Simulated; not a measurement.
# PN (singlet): from Hartree-Fock to the top rungs at distance N1–P2 = 1.199 Å, 6-31G, part 2 of 2

Gaussian basis; 6-31G, core rule «outside noble gas», up to 6 orbitals frozen.

## 9. CASSCF and MRCISD+Q, 2 electrons in 2 orbitals

The input, in.yaml:

```yaml
crystal:
  periodic: [false, false, false]
  atoms:
    - {symbol: N, position_ang: [0.000000, 0.000000, 0.000000]}
    - {symbol: P, position_ang: [0.000000, 0.000000, 1.199000]}
basis:
  gaussian: {orbitals: 6-31G}
correlation: {method: fic_mrcisd_q, electrons: outside_noble_gas, active_space: {window: {electrons: 2, orbitals: 2}}}
```

Launch:

```console
$ dft run in.yaml --threads 1 --pin off --events-out ev --progress --plain --max-ram 2393MiB
```

What it wrote, shortened:

```text
Functional definition: HF
  name "HF"
  cite "Fock, Z. Phys. 61, 126 (1930) doi:10.1007/BF01340294"
  parent pbe
[...]
275 factors; integrals over basis functions are off by at most 7.5e-5 eV
[...]
mean field -10743.49668162 eV, -394.8162208461 hartree, gradient 1.6e-6 eV, S^2 0.000000; 0 other end points of the search recorded, 0 dependent functions left out
reference -10743.49668162 eV, -394.8162208461 hartree; 11, 11 occupied and 11, 11 virtual orbitals, 275 factors
state -10744.14550422 eV, -394.8400646368 hartree
contracted CI cycle   1: correlation 0.00000000 eV, 0.0000000000 hartree, residual 1.60e1 eV
contracted CI cycle   2: correlation -3.50294426 eV, -0.1287308271 hartree, residual 3.38e0 eV
contracted CI cycle   3: correlation -3.71272198 eV, -0.1364400163 hartree, residual 9.15e-1 eV
contracted CI cycle   4: correlation -3.72861454 eV, -0.1370240568 hartree, residual 2.60e-1 eV
contracted CI cycle   5: correlation -3.72998228 eV, -0.1370743207 hartree, residual 7.25e-2 eV
contracted CI cycle   6: correlation -3.73008261 eV, -0.1370780076 hartree, residual 2.01e-2 eV
contracted CI cycle   7: correlation -3.73009034 eV, -0.1370782917 hartree, residual 6.72e-3 eV
contracted CI cycle   8: correlation -3.73009137 eV, -0.1370783295 hartree, residual 2.68e-3 eV
contracted CI cycle   9: correlation -3.73009155 eV, -0.1370783360 hartree, residual 1.18e-3 eV
state -10744.14550422 eV, -394.8400646368 hartree; corrected -10748.12907017 eV, -394.9864579852 hartree
Total energy: -10748.12907017 eV, -394.9864579852 hartree
```

Wall time 0.45 s (1 thread of Arm Neoverse V1, shared host).

From the report: 4 determinants; active occupations 1.95, 0.05.

## 10. CASSCF and NEVPT2, 2 electrons in 2 orbitals

The input, in.yaml:

```yaml
crystal:
  periodic: [false, false, false]
  atoms:
    - {symbol: N, position_ang: [0.000000, 0.000000, 0.000000]}
    - {symbol: P, position_ang: [0.000000, 0.000000, 1.199000]}
basis:
  gaussian: {orbitals: 6-31G}
correlation: {method: sc_nevpt2, electrons: outside_noble_gas, active_space: {window: {electrons: 2, orbitals: 2}}}
```

Launched as before.

What it wrote:

```text
Functional definition: HF
  name "HF"
  cite "Fock, Z. Phys. 61, 126 (1930) doi:10.1007/BF01340294"
  parent pbe
  exchange = exact_x
  correlation = 0
275 factors; integrals over basis functions are off by at most 7.5e-5 eV
mean field evaluation 1: about -10739.7153 eV, gradient 4.0e1 eV
mean field evaluation 2: about -10739.7286 eV, gradient 4.0e1 eV
mean field evaluation 4: about -10743.4807 eV, gradient 1.7e0 eV
mean field evaluation 8: about -10743.4967 eV, gradient 3.1e-5 eV
mean field -10743.49668162 eV, -394.8162208461 hartree, gradient 1.6e-6 eV, S^2 0.000000; 0 other end points of the search recorded, 0 dependent functions left out
reference -10743.49668162 eV, -394.8162208461 hartree; 11, 11 occupied and 11, 11 virtual orbitals, 275 factors
state -10744.14550422 eV, -394.8400646368 hartree
state -10744.14550422 eV, -394.8400646368 hartree; corrected -10748.06751280 eV, -394.9841957935 hartree
Total energy: -10748.06751280 eV, -394.9841957935 hartree
```

It took 0.33 s on 1 thread of Arm Neoverse V1, shared host.

From the report: 4 determinants; active occupations 1.95, 0.05.

## 11. CASSCF and MRCISD+Q, 10 electrons in 8 orbitals

The input, in.yaml:

```yaml
crystal:
  periodic: [false, false, false]
  atoms:
    - {symbol: N, position_ang: [0.000000, 0.000000, 0.000000]}
    - {symbol: P, position_ang: [0.000000, 0.000000, 1.199000]}
basis:
  gaussian: {orbitals: 6-31G}
correlation: {method: fic_mrcisd_q, electrons: outside_noble_gas, active_space: {window: {electrons: 10, orbitals: 8}, shells: [{species: "N", l: s, shell: 2}, {species: "N", l: p, shell: 2}, {species: P, l: s, shell: 3}, {species: P, l: p, shell: 3}]}}
```

Launched as before.

What it wrote, shortened:

```text
Functional definition: HF
  name "HF"
  cite "Fock, Z. Phys. 61, 126 (1930) doi:10.1007/BF01340294"
  parent pbe
[...]
458 factors; integrals over basis functions are off by at most 3.1e-8 eV
[...]
mean field -10743.49678728 eV, -394.8162247287 hartree, gradient 1.6e-6 eV, S^2 0.000000; 0 other end points of the search recorded, 0 dependent functions left out
reference -10743.49678728 eV, -394.8162247287 hartree; 11, 11 occupied and 11, 11 virtual orbitals, 458 factors
state -10746.60096934 eV, -394.9303013156 hartree
contracted CI cycle   1: correlation 0.00000000 eV, 0.0000000000 hartree, residual 1.02e1 eV
contracted CI cycle   2: correlation -1.49722016 eV, -0.0550218259 hartree, residual 2.34e0 eV
contracted CI cycle   3: correlation -1.57451707 eV, -0.0578624350 hartree, residual 5.92e-1 eV
contracted CI cycle   4: correlation -1.57968893 eV, -0.0580524973 hartree, residual 1.62e-1 eV
contracted CI cycle   5: correlation -1.58007392 eV, -0.0580666456 hartree, residual 4.34e-2 eV
contracted CI cycle   6: correlation -1.58010033 eV, -0.0580676160 hartree, residual 1.35e-2 eV
contracted CI cycle   7: correlation -1.58010281 eV, -0.0580677071 hartree, residual 3.59e-3 eV
contracted CI cycle   8: correlation -1.58010300 eV, -0.0580677141 hartree, residual 8.73e-4 eV
state -10746.60096934 eV, -394.9303013156 hartree; corrected -10748.22609837 eV, -394.9900237056 hartree
Total energy: -10748.22609837 eV, -394.9900237056 hartree
Checks for a lower state left out: starts, orbital_swaps
```

It took 2.2 s on 1 thread of Arm Neoverse V1, shared host.

From the report: 792 determinants; active occupations 2.00, 1.99, 1.98, 1.95, 1.95, 0.06, 0.06, 0.02.

## 12. CASSCF and NEVPT2, 10 electrons in 8 orbitals

The input, in.yaml:

```yaml
crystal:
  periodic: [false, false, false]
  atoms:
    - {symbol: N, position_ang: [0.000000, 0.000000, 0.000000]}
    - {symbol: P, position_ang: [0.000000, 0.000000, 1.199000]}
basis:
  gaussian: {orbitals: 6-31G}
correlation: {method: sc_nevpt2, electrons: outside_noble_gas, active_space: {window: {electrons: 10, orbitals: 8}, shells: [{species: "N", l: s, shell: 2}, {species: "N", l: p, shell: 2}, {species: P, l: s, shell: 3}, {species: P, l: p, shell: 3}]}}
```

Same command.

What it wrote:

```text
Functional definition: HF
  name "HF"
  cite "Fock, Z. Phys. 61, 126 (1930) doi:10.1007/BF01340294"
  parent pbe
  exchange = exact_x
  correlation = 0
458 factors; integrals over basis functions are off by at most 3.1e-8 eV
mean field evaluation 1: about -10739.7152 eV, gradient 4.0e1 eV
mean field evaluation 2: about -10739.7287 eV, gradient 4.0e1 eV
mean field evaluation 4: about -10743.4808 eV, gradient 1.7e0 eV
mean field evaluation 8: about -10743.4968 eV, gradient 3.1e-5 eV
mean field -10743.49678728 eV, -394.8162247287 hartree, gradient 1.6e-6 eV, S^2 0.000000; 0 other end points of the search recorded, 0 dependent functions left out
reference -10743.49678728 eV, -394.8162247287 hartree; 11, 11 occupied and 11, 11 virtual orbitals, 458 factors
state -10746.60096934 eV, -394.9303013156 hartree
state -10746.60096934 eV, -394.9303013156 hartree; corrected -10747.83136882 eV, -394.9755176625 hartree
Total energy: -10747.83136882 eV, -394.9755176625 hartree
Checks for a lower state left out: starts, orbital_swaps
```

Wall time 1.5 s (1 thread of Arm Neoverse V1, shared host).

From the report: 792 determinants; active occupations 2.00, 1.99, 1.98, 1.95, 1.95, 0.06, 0.06, 0.02.

## 13. Full CI

The input, in.yaml:

```yaml
crystal:
  periodic: [false, false, false]
  atoms:
    - {symbol: N, position_ang: [0.000000, 0.000000, 0.000000]}
    - {symbol: P, position_ang: [0.000000, 0.000000, 1.199000]}
basis:
  gaussian: {orbitals: 6-31G}
correlation: {method: fci, electrons: outside_noble_gas}
```

The command is unchanged.

What it wrote:

```text
Functional definition: HF
  name "HF"
  cite "Fock, Z. Phys. 61, 126 (1930) doi:10.1007/BF01340294"
  parent pbe
  exchange = exact_x
  correlation = 0
458 factors; integrals over basis functions are off by at most 3.1e-8 eV
mean field evaluation 1: about -10739.7152 eV, gradient 4.0e1 eV
mean field evaluation 2: about -10739.7287 eV, gradient 4.0e1 eV
mean field evaluation 4: about -10743.4808 eV, gradient 1.7e0 eV
mean field evaluation 8: about -10743.4968 eV, gradient 3.1e-5 eV
mean field -10743.49678728 eV, -394.8162247287 hartree, gradient 1.6e-6 eV, S^2 0.000000; 0 other end points of the search recorded, 0 dependent functions left out
6 core orbitals not correlated: weight in the atoms' cores, before any rotation towards them, 1.000 or more for the frozen orbitals, at most 0.000 for the correlated occupied ones
reference -10743.49678728 eV, -394.8162247287 hartree; 5, 5 occupied and 11, 11 virtual orbitals, 458 factors
state -10748.24787728 eV, -394.9908240658 hartree
Total energy: -10748.24787728 eV, -394.9908240658 hartree
```

Run time: 24 s. Hardware: 1 thread of Arm Neoverse V1, shared host; peak memory 0.48 GiB.

From the report: 4,777,056 determinants, symmetry A1.

## 14. Natural occupations

Natural occupations of the FCI state about the gap (report; correlated orbitals 1 to 10): 1.988, 1.974, 1.968, 1.939, 1.939, 0.064, 0.064, 0.021, 0.017, 0.007. The count of effectively unpaired electrons, Σ n²(2 − n)², is 0.07; a single determinant of this spin has 0.

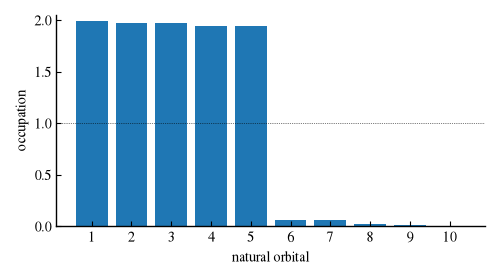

Natural occupations of the FCI state.

## 15. All levels against the top one

The yardstick is full CI for this spin, exact in this basis with these frozen cores. Rows without a time come out of other runs: HF, MP2 and CCSD of CCSD(T), CCSDT of CCSDT(Q), CASSCF and MRCISD of the multireference runs. The times of RCCSD(T) include forces.

| method | energy from the lowest RHF (meV) | from FCI (meV) | time |
| --- | --- | --- | --- |
| RHF | 0.0 | +4751.2 |  |
| RMP2 | -4619.3 | +131.9 |  |
| CISD | -4296.6 | +454.6 | 0.3 s |
| RCCSD | -4591.1 | +160.1 |  |
| RCCSD(T) | -4715.8 | +35.4 | 0.3 s |
| BCCD(T) | -4715.7 | +35.5 | 0.27 s |
| RCCSDT | -4720.4 | +30.8 |  |
| CISDTQ | -4726.6 | +24.6 | 1.5 s |
| RCCSDT(Q) | -4752.7 | -1.5 | 0.66 s |
| RCCSDTQ | -4748.4 | +2.8 | 4.6 s |
| CASSCF pair | -648.8 | +4102.4 |  |
| NEVPT2 pair | -4570.8 | +180.4 | 0.33 s |
| MRCISD pair | -4378.9 | +372.3 |  |
| MRCISD+Q pair | -4632.4 | +118.8 | 0.45 s |
| CASSCF valence | -3104.3 | +1646.9 |  |
| NEVPT2 valence | -4334.7 | +416.5 | 1.5 s |
| MRCISD valence | -4684.4 | +66.8 |  |
| MRCISD+Q valence | -4729.4 | +21.8 | 2.2 s |
| FCI | -4751.2 | 0 | 24 s |

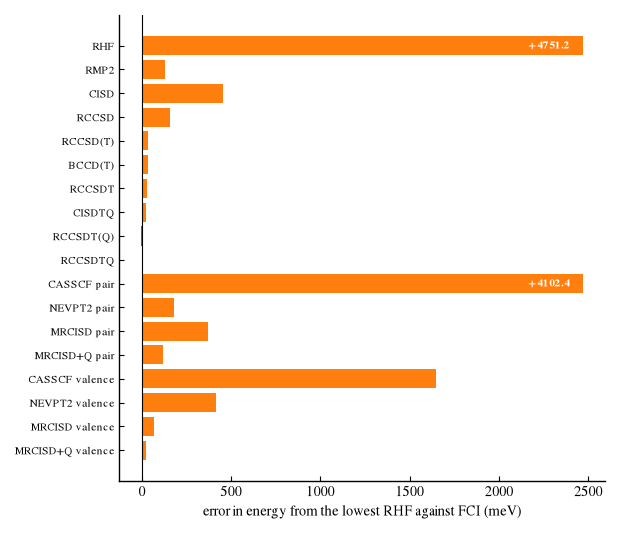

Error of each method against FCI. Bars with a number in them are cut short.

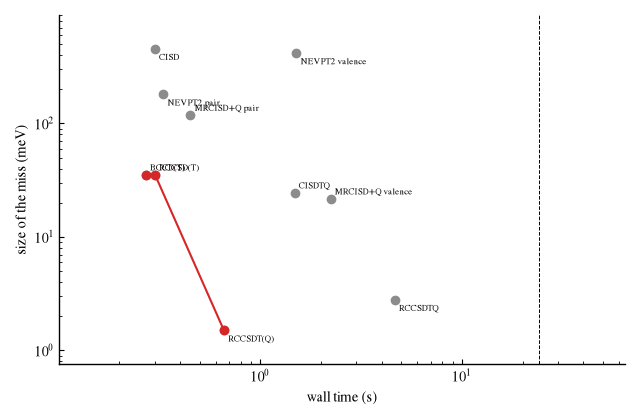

Miss against cost. Red marks the levels that no quicker level drawn beats (of those quicker than the yardstick), and the dashed line is the time of FCI. Times are from a shared host. Runs this short are mostly start-up, so their order is noise.

## 16. Summary of results

This closing draws on all 2 parts.

| quantity | value |
| --- | --- |
| FCI below the RHF energy | -4.7512 eV |
| RMP2 from FCI | +131.9 meV |
| RCCSD from FCI | +160.1 meV |
| RCCSD(T) from FCI | +35.4 meV |
| RCCSDT(Q) from FCI | -1.5 meV |
| NEVPT2 pair from FCI | +180.4 meV |
| MRCISD+Q pair from FCI | +118.8 meV |
| NEVPT2 valence from FCI | +416.5 meV |
| levels within 1 kcal/mol (43 meV) | RCCSD(T), BCCD(T), RCCSDT, CISDTQ, RCCSDT(Q), RCCSDTQ, MRCISD+Q valence |
| T1 diagnostic | 0.012 |
| effectively unpaired electrons | 0.07 |

**Reading.** RCCSD(T) lands +35.4 meV from the yardstick (0.7 % of the correlation energy). One determinant dominates. Of the multireference levels listed MRCISD+Q valence comes nearest in total energy (+21.8 meV), which doesn't show that its space is the better one. These misses are within one basis, not against nature.
